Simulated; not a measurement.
# Li on the Na site in Na₂WO₄: how the atoms around it move

Li on the Na site in Na₂WO₄, a crystal with space group Fd3̄m: charge state −1, in a supercell of 56 atoms whose total spin moment was set to 1 μB. The atoms were relaxed with PBEsol.

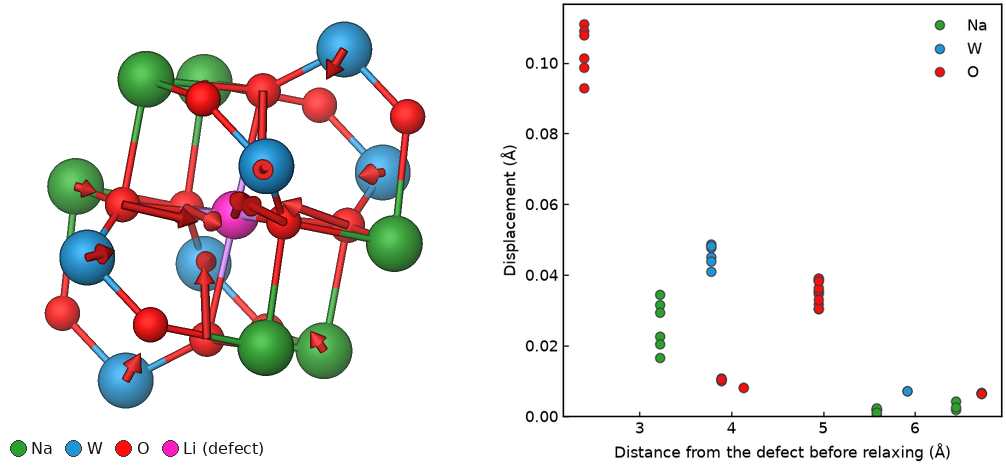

Left: the surroundings of the defect before relaxing, with arrows 14 times as long as the displacements. Right: how far each other atom moves.

The nearest neighbours of the Li atom are six O. Their distance from it shrinks from 2.39 to 2.29 Å on average. They don't all do so alike: afterwards they lie between 2.22 and 2.36 Å away. The largest displacement of another atom is 0.11 Å; beyond 4.6 Å, half the shortest distance between a defect and its periodic image, no atom moves by more than 0.04 Å.

Run time: 54 s on 4 threads of Arm Neoverse V1, shared host (relaxation of atoms, PBEsol, spin-polarised, Na15LiW8O32, 56 atoms, charge -1, k-mesh 1×1×1, cutoff 420 eV).
